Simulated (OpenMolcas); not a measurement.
## Multiconfigurational calculation, with input and output: Ni³⁺

System: Ni³⁺, among 4 point charges of −1 e at 2.01 Å, tetrahedron (Td), whose field is part of the energies.
Method: state-averaged CASSCF, active space 7 electrons in the shell 3d, basis ANO-RCC-VTZP, DKH2 scalar Hamiltonian, spin-orbit coupling by RASSI with atomic mean-field integrals (OpenMolcas).

The input:
```
&GATEWAY
Coord
1

Ni 0.0 0.0 0.0
Basis=ANO-RCC-VTZP
Group=NoSym
NoMove
AngMom=0.0 0.0 0.0
AMFI
XField
4 Angstrom 0
1.160474 1.160474 1.160474 -1.000000
1.160474 -1.160474 -1.160474 -1.000000
-1.160474 1.160474 -1.160474 -1.000000
-1.160474 -1.160474 1.160474 -1.000000
&SEWARD
&RASSCF
FileOrb=start.orb
Symmetry=1
Spin=4
nActEl=7 0 0
Inactive=9
Ras2=5
CIRoot=10 10 1
SDav=10
CIMx=300
Iter=120 100
PrWF=0.3
OrbListing=Nothing
MaxOrb=0
>>> COPY $Project.JobIph JOB001
&RASSCF
FileOrb=start.orb
Symmetry=1
Spin=2
nActEl=7 0 0
Inactive=9
Ras2=5
CIRoot=40 40 1
SDav=40
CIMx=300
Iter=120 100
PrWF=0.3
OrbListing=Nothing
MaxOrb=0
>>> COPY $Project.JobIph JOB002
&RASSI
NrOfJobIphs=2 10 40
1 2 3 4 5 6 7 8 9 10
1 2 3 4 5 6 7 8 9 10 11 12 13 14 15 16 17 18 19 20 21 22 23 24 25 26 27
28 29 30 31 32 33 34 35 36 37 38 39 40
IphNames
JOB001
JOB002
EJob
SpinOrbit
DIPRint=1.0
SOCoupling=1000.0
Subsets=2
Property=9
'ANGMOM' 1 'ANGMOM' 2 'ANGMOM' 3 'MLTPL  1' 1 'MLTPL  1' 2 'MLTPL  1' 3
'AMFI' 1 'AMFI' 2 'AMFI' 3
SOProperty=3
'ANGMOM' 1 'ANGMOM' 2 'ANGMOM' 3
```

The file start.orb holds starting orbitals from an earlier step. A driver script formed the levels outside the program, from RASSI's spin-orbit matrix and the active-space energies, averaged over the components of each term or state.

Run as:
```bash
OMP_NUM_THREADS=1 MOLCAS_MEM=1689 MOLCAS_PROJECT=a pymolcas a.inp > a.log  # once for each step of the input, in one work folder
```

The program's output (extracts):
```
--- SEWARD ---
Basis set label: NI.ANO-RCC...6S5P3D2F1G.

      Electronic valence basis set:
      ------------------
      Associated Effective Charge  28.000000 au
      Associated Actual Charge     28.000000 au
      Nuclear Model: Point charge

      Shell  nPrim  nBasis  Cartesian Spherical Contaminant
         s      21       6        X
         p      15       5        X
         d      10       3                 X
         f       6       2                 X
         g       4       1                 X
                  Relativistic Douglas-Kroll-Hess integrals:
                    - DKH order of Hamiltonian: 2
                    - DKH order of Properties : 0
                  Atomic mean-field integrals
--- RASSCF ---
Wave function specifications:
      -----------------------------

      Number of closed shell electrons          18
      Number of electrons in active shells       7
      Max number of holes in RAS1 space          0
      Max nr of electrons in RAS3 space          0
      Number of inactive orbitals                9
      Number of active orbitals                  5
      Number of secondary orbitals              45
      Spin quantum number                      1.5
      State symmetry                             1
Orbital specifications:
      -----------------------

      Symmetry species                           1
                                                 a
      Frozen orbitals                            0
      Inactive orbitals                          9
      Active orbitals                            5
      RAS1 orbitals                              0
      RAS2 orbitals                              5
      RAS3 orbitals                              0
      Secondary orbitals                        45
      Deleted orbitals                           0
      Number of basis functions                 59
      Number of CSFs                            10
      Number of root(s) required                10
      Iter CI   SX   CI       RASSCF       Energy    max ROT     max BLB   max BLB  Level Ln srch  Step   QN
          iter iter root      energy       change     param      element    value   shift minimum  type update
 Nr of preliminary CI iterations:   1
      Total energies have been shifted. Add                -1000.00 au
        1   1   10    0  -519.68395818    0.00E+00  -1.66E-01*  13  30 1  6.30E-01*  0.00   0.00    SX    NO
        2   1   12    0  -520.04953882   -3.66E-01* -5.05E-02    8  22 1  4.08E-01*  0.00   0.00    SX    NO
        3   1   12    0  -520.10377239   -5.42E-02* -5.12E-02    7  21 1 -2.21E-01*  0.00   0.00    SX    NO
        4   1   12    0  -520.12399690   -2.02E-02* -3.59E-02    9  23 1  1.65E-01*  0.00   0.00    SX    NO
        5   1   12    0  -520.13271603   -8.72E-03* -1.42E-02    9  23 1 -1.18E-01*  0.00   0.58    LS   YES
        6   1   10    0  -520.14315579   -1.04E-02*  1.77E-03   14  31 1  6.89E-03*  0.00   1.07    QN   YES
        7   1    8    0  -520.14321447   -5.87E-05* -3.79E-05    9  23 1  3.91E-04*  0.00   0.98    QN   YES
        8   1    6    0  -520.14321456   -9.64E-08* -4.46E-06    8  22 1  5.19E-05   0.00   1.09    QN   YES
        9   1    4    0  -520.14321456   -1.59E-09  -5.88E-07   14  31 1  1.83E-06   0.00   1.05    QN   YES
      Convergence after  9 iterations
       10   1    4    0  -520.14321456   -7.73E-12  -5.88E-07    8  22 1 -1.51E-07   0.00   1.05    QN   YES
      Natural orbitals and occupation numbers for root  1
      sym 1:   2.000000   1.000000   2.000000   1.000000   1.000000
      Natural orbitals and occupation numbers for root  2
      sym 1:   1.006304   1.000000   1.006304   1.993696   1.993696
      Natural orbitals and occupation numbers for root  3
      sym 1:   1.004367   1.995633   1.004367   1.995633   1.000000
::    RASSCF root number  1 Total energy:  -1520.17525696
::    RASSCF root number  2 Total energy:  -1520.17303867
::    RASSCF root number  3 Total energy:  -1520.17303867
::    RASSCF root number  4 Total energy:  -1520.17303867
::    RASSCF root number  5 Total energy:  -1520.17126601
::    RASSCF root number  6 Total energy:  -1520.17126601
::    RASSCF root number  7 Total energy:  -1520.17126601
::    RASSCF root number  8 Total energy:  -1520.07465821
::    RASSCF root number  9 Total energy:  -1520.07465821
::    RASSCF root number 10 Total energy:  -1520.07465821
--- RASSCF ---
Wave function specifications:
      -----------------------------

      Number of closed shell electrons          18
      Number of electrons in active shells       7
      Max number of holes in RAS1 space          0
      Max nr of electrons in RAS3 space          0
      Number of inactive orbitals                9
      Number of active orbitals                  5
      Number of secondary orbitals              45
      Spin quantum number                      0.5
      State symmetry                             1
Orbital specifications:
      -----------------------

      Symmetry species                           1
                                                 a
      Frozen orbitals                            0
      Inactive orbitals                          9
      Active orbitals                            5
      RAS1 orbitals                              0
      RAS2 orbitals                              5
      RAS3 orbitals                              0
      Secondary orbitals                        45
      Deleted orbitals                           0
      Number of basis functions                 59
      Number of CSFs                            40
      Number of root(s) required                40
      Iter CI   SX   CI       RASSCF       Energy    max ROT     max BLB   max BLB  Level Ln srch  Step   QN
          iter iter root      energy       change     param      element    value   shift minimum  type update
 Nr of preliminary CI iterations:   1
      Total energies have been shifted. Add                -1000.00 au
        1   1   10    0  -520.00090563    0.00E+00  -6.08E-03   12  29 1 -1.60E-02*  0.00   0.00    SX    NO
        2   1   10    0  -520.00116532   -2.60E-04*  2.43E-03    7  21 1 -1.30E-02*  0.00   0.00    SX    NO
        3   1    9    0  -520.00120769   -4.24E-05*  1.95E-03    7  21 1  7.91E-03*  0.00   0.00    SX    NO
        4   1    9    0  -520.00122993   -2.22E-05*  1.44E-03    7  21 1 -6.24E-03*  0.00   0.00    SX    NO
        5   1    9    0  -520.00124250   -1.26E-05* -6.15E-04    7  21 1  4.64E-03*  0.00   0.57    LS   YES
        6   1    5    0  -520.00125875   -1.62E-05* -3.44E-06   12  34 1  1.88E-05   0.00   1.00    QN   YES
        7   1    4    0  -520.00125875   -7.12E-10  -4.85E-07    6  17 1  4.89E-06   0.00   1.15    QN   YES
      Convergence after  7 iterations
        8   1    4    0  -520.00125875   -2.05E-11  -4.85E-07    7  21 1 -1.85E-07   0.00   1.15    QN   YES
      Natural orbitals and occupation numbers for root  1
      sym 1:   1.333333   1.333333   1.500000   1.500000   1.333333
      Natural orbitals and occupation numbers for root  2
      sym 1:   1.598935   1.319461   1.357719   1.425112   1.298772
      Natural orbitals and occupation numbers for root  3
      sym 1:   1.298659   1.424674   1.322255   1.598897   1.355515
::    RASSCF root number  1 Total energy:  -1520.07379934
::    RASSCF root number  2 Total energy:  -1520.07372334
::    RASSCF root number  3 Total energy:  -1520.07372334
::    RASSCF root number  4 Total energy:  -1520.07372334
::    RASSCF root number  5 Total energy:  -1520.07371652
::    RASSCF root number  6 Total energy:  -1520.07371652
::    RASSCF root number  7 Total energy:  -1520.07320135
::    RASSCF root number  8 Total energy:  -1520.07320135
::    RASSCF root number  9 Total energy:  -1520.07320135
::    RASSCF root number 10 Total energy:  -1520.04226388
::    RASSCF root number 11 Total energy:  -1520.04226388
::    RASSCF root number 12 Total energy:  -1520.04226388
::    RASSCF root number 13 Total energy:  -1520.04135812
::    RASSCF root number 14 Total energy:  -1520.04135812
::    RASSCF root number 15 Total energy:  -1520.04135812
::    RASSCF root number 16 Total energy:  -1520.04046265
::    RASSCF root number 17 Total energy:  -1520.04046265
::    RASSCF root number 18 Total energy:  -1520.04041012
::    RASSCF root number 19 Total energy:  -1520.04041012
::    RASSCF root number 20 Total energy:  -1520.04041012
::    RASSCF root number 21 Total energy:  -1520.04019999
::    RASSCF root number 22 Total energy:  -1520.04019999
::    RASSCF root number 23 Total energy:  -1520.04019999
::    RASSCF root number 24 Total energy:  -1520.02959524
::    RASSCF root number 25 Total energy:  -1520.02959524
::    RASSCF root number 26 Total energy:  -1520.02959524
::    RASSCF root number 27 Total energy:  -1520.02906440
::    RASSCF root number 28 Total energy:  -1520.02906440
::    RASSCF root number 29 Total energy:  -1519.94384166
::    RASSCF root number 30 Total energy:  -1519.94357203
--- RASSI ---
SPIN-FREE ENERGIES:
  (Shifted by EMIN (a.u.) =      -1520.1752569612)

 SF State       Relative EMIN(au)   Rel lowest level(eV)    D:o, cm**(-1)      L_eff

     1             0.0000000000        0.0000000000              0.0000         3.0
     2             0.0022182884        0.0603627034            486.8580         3.0
     3             0.0022182884        0.0603627034            486.8580         3.0
     4             0.0022182884        0.0603627034            486.8580         3.0
     5             0.0039909560        0.1085994459            875.9136         3.0
     6             0.0039909560        0.1085994459            875.9136         3.0
     7             0.0039909560        0.1085994459            875.9136         3.0
     8             0.1005987483        2.7374313968          22078.8732         1.0
     9             0.1005987483        2.7374313968          22078.8732         1.0
    10             0.1005987483        2.7374313968          22078.8732         1.0
    11             0.1014576221        2.7608025435          22267.3742         4.0
    12             0.1015336257        2.7628707058          22284.0551         4.0
    13             0.1015336257        2.7628707058          22284.0551         4.0
    14             0.1015336257        2.7628707058          22284.0551         4.0
    15             0.1015404391        2.7630561075          22285.5504         4.0
    16             0.1015404391        2.7630561075          22285.5504         4.0
    17             0.1020556104        2.7770746340          22398.6175         4.0
    18             0.1020556104        2.7770746340          22398.6175         4.0
    19             0.1020556104        2.7770746340          22398.6175         4.0
    20             0.1329930827        3.6189261418          29188.6078         4.0
    21             0.1329930827        3.6189261418          29188.6078         4.0
    22             0.1329930827        3.6189261418          29188.6078         4.0
    23             0.1338988387        3.6435730176          29387.3983         5.0
    24             0.1338988387        3.6435730176          29387.3983         5.0
    25             0.1338988387        3.6435730176          29387.3983         5.0
    26             0.1347943096        3.6679400231          29583.9314         5.0
    27             0.1347943096        3.6679400231          29583.9314         5.0
    28             0.1348468451        3.6693695858          29595.4616         4.4
    29             0.1348468451        3.6693695858          29595.4616         4.4
    30             0.1348468451        3.6693695858          29595.4616         4.4
    31             0.1350569709        3.6750874013          29641.5789         3.8
    32             0.1350569709        3.6750874013          29641.5789         3.8
    33             0.1350569709        3.6750874013          29641.5789         3.8
    34             0.1456617239        3.9636574292          31969.0531         2.0
    35             0.1456617239        3.9636574292          31969.0531         2.0
    36             0.1456617239        3.9636574292          31969.0531         2.0
    37             0.1461925571        3.9781021370          32085.5576         2.0
    38             0.1461925571        3.9781021370          32085.5576         2.0
    39             0.2314153035        6.2971312068          50789.7884         3.0
    40             0.2316849297        6.3044681084          50848.9645         3.0
Eigenvalues of complex Hamiltonian:
   -----------------------------------
  (Shifted by EMIN (a.u.) =      -1520.1752569612)

 SO State       Relative EMIN(au)   Rel lowest level(eV)    D:o, cm**(-1)     J-value

     1            -0.0039076448        0.0000000000              0.0000         3.4
     2            -0.0039076448        0.0000000000              0.0000         3.3
     3            -0.0039076448        0.0000000000              0.0000         3.7
     4            -0.0039076448        0.0000000000              0.0000         3.8
     5            -0.0022970083        0.0438276503            353.4938         4.1
     6            -0.0022970083        0.0438276503            353.4938         2.9
     7            -0.0022970083        0.0438276503            353.4938         3.0
     8            -0.0022970083        0.0438276503            353.4938         4.1
     9            -0.0017162081        0.0596320291            480.9648         3.6
    10            -0.0017162081        0.0596320291            480.9648         3.6
    11             0.0025323602        0.1752414642           1413.4177         2.8
    12             0.0025323602        0.1752414642           1413.4177         2.8
    13             0.0025644182        0.1761138061           1420.4536         2.5
    14             0.0025644182        0.1761138061           1420.4536         2.5
    15             0.0025644182        0.1761138061           1420.4536         3.0
    16             0.0025644182        0.1761138061           1420.4536         3.0
    17             0.0026071111        0.1772755396           1429.8237         2.8
    18             0.0026071111        0.1772755396           1429.8237         2.8
    19             0.0061044216        0.2724422046           2197.3946         1.6
    20             0.0061044216        0.2724422046           2197.3946         2.3
    21             0.0061044216        0.2724422046           2197.3946         2.3
    22             0.0061044216        0.2724422046           2197.3946         1.6
    23             0.0072518041        0.3036640750           2449.2159         2.0
    24             0.0072518041        0.3036640750           2449.2159         2.0
    25             0.0093555556        0.3609100674           2910.9360         1.5
    26             0.0093555556        0.3609100674           2910.9360         0.9
    27             0.0093555556        0.3609100674           2910.9360         1.5
    28             0.0093555556        0.3609100674           2910.9360         0.9
    29             0.0986982947        2.7920498495          22519.4007         1.6
    30             0.0986982947        2.7920498495          22519.4007         1.5
    31             0.0986982947        2.7920498495          22519.4007         2.4
    32             0.0986982947        2.7920498495          22519.4007         2.5
    33             0.0987127856        2.7924441671          22522.5811         2.0
    34             0.0987127856        2.7924441671          22522.5811         2.0
    35             0.0987655622        2.7938802935          22534.1643         3.6
    36             0.0987655622        2.7938802935          22534.1643         3.6
    37             0.0989522197        2.7989595004          22575.1308         3.0
    38             0.0989522197        2.7989595004          22575.1308         3.0
    39             0.0989522197        2.7989595004          22575.1308         4.1
    40             0.0989522197        2.7989595004          22575.1308         4.1
    41             0.0996469316        2.8178635745          22727.6025         3.6
Weights of the five most important spin-orbit-free states for each spin-orbit state.

 SO State  Total energy (au)           Spin-free states, spin, and weights
 -------------------------------------------------------------------------------------------------------
    1        -0.003908       1 1.5  0.5432    4 1.5  0.1846    2 1.5  0.1431    3 1.5  0.0668    5 1.5  0.0208
    2        -0.003908       1 1.5  0.5432    4 1.5  0.1920    3 1.5  0.1065    2 1.5  0.0960    6 1.5  0.0210
    3        -0.003908       1 1.5  0.5432    3 1.5  0.1553    2 1.5  0.1465    4 1.5  0.0927    7 1.5  0.0211
    4        -0.003908       1 1.5  0.5432    3 1.5  0.1973    2 1.5  0.1404    4 1.5  0.0567    7 1.5  0.0223
    5        -0.002297       4 1.5  0.3543    6 1.5  0.1372    5 1.5  0.1290    2 1.5  0.1287    7 1.5  0.1238
    6        -0.002297       3 1.5  0.2812    2 1.5  0.2749    7 1.5  0.1370    5 1.5  0.1314    6 1.5  0.1217
    7        -0.002297       2 1.5  0.2817    3 1.5  0.2715    6 1.5  0.1491    7 1.5  0.1374    5 1.5  0.1036
    8        -0.002297       4 1.5  0.3514    5 1.5  0.1560    3 1.5  0.1321    2 1.5  0.1221    7 1.5  0.1219
    9        -0.001716       5 1.5  0.2330    6 1.5  0.2330    7 1.5  0.2330    2 1.5  0.0994    3 1.5  0.0994
   10        -0.001716       5 1.5  0.2330    6 1.5  0.2330    7 1.5  0.2330    3 1.5  0.0994    2 1.5  0.0994
   11         0.002532       4 1.5  0.2336    2 1.5  0.2336    3 1.5  0.2336    7 1.5  0.0995    6 1.5  0.0995
   12         0.002532       2 1.5  0.2336    3 1.5  0.2336    4 1.5  0.2336    6 1.5  0.0995    5 1.5  0.0995
```

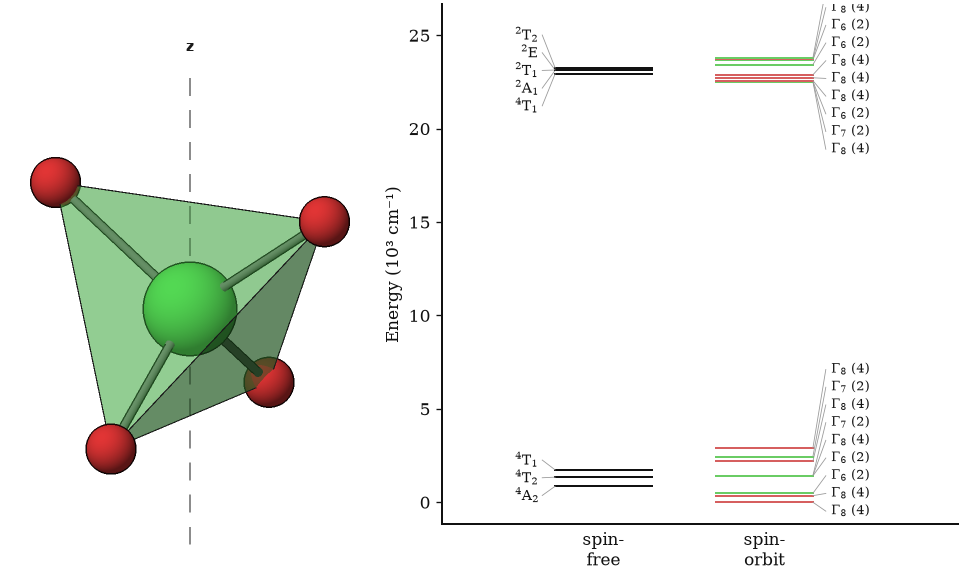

Ni³⁺ (3d⁷) among 4 point charges of −1 e at 2.01 Å, arranged as: tetrahedron (Td), with its levels. Labels give the representation in O, Td, D4 or D3 as the site allows (double group for half-integer spin) where it could be assigned and, in brackets, the degeneracy; spin-free states, where drawn, share the zero of the spin-orbit levels. The ground level is Γ₈, 4-fold degenerate, 100 % from states of spin multiplicity 4. The next level lies at 353 cm⁻¹ (Γ₈). The lowest spin-free state is ⁴A₂, from the free-ion F term; of the same spin there follow at 487 cm⁻¹ (⁴T₂), 876 cm⁻¹ (⁴T₁) and 22,100 cm⁻¹ (⁴T₁) above it. A ligand-field fit to the spin-free states gives |10Dq| = 462 cm⁻¹, B = 1,430 and C = 5,330 cm⁻¹ (rms misfit 20 cm⁻¹).

Key numbers:

```
                                 quantity                                                                 value
                                  outcome                                                             converged
      energy of the lowest spin-free term                                                   −1520.17526 hartree
    energy of the lowest spin-orbit level                                                   −1520.17916 hartree
largest spread among components of a term                                                              0.0 cm⁻¹
                                 hardware  1 thread of Arm Neoverse V2, 24 GiB of memory available, shared host
                                wall time                                                                  10 s
```

Notes:

Without dynamic correlation the splittings between terms come out too large, often by 20 to 50 %. To bear in mind: point charges lack covalency, field too small at true ligand charges.
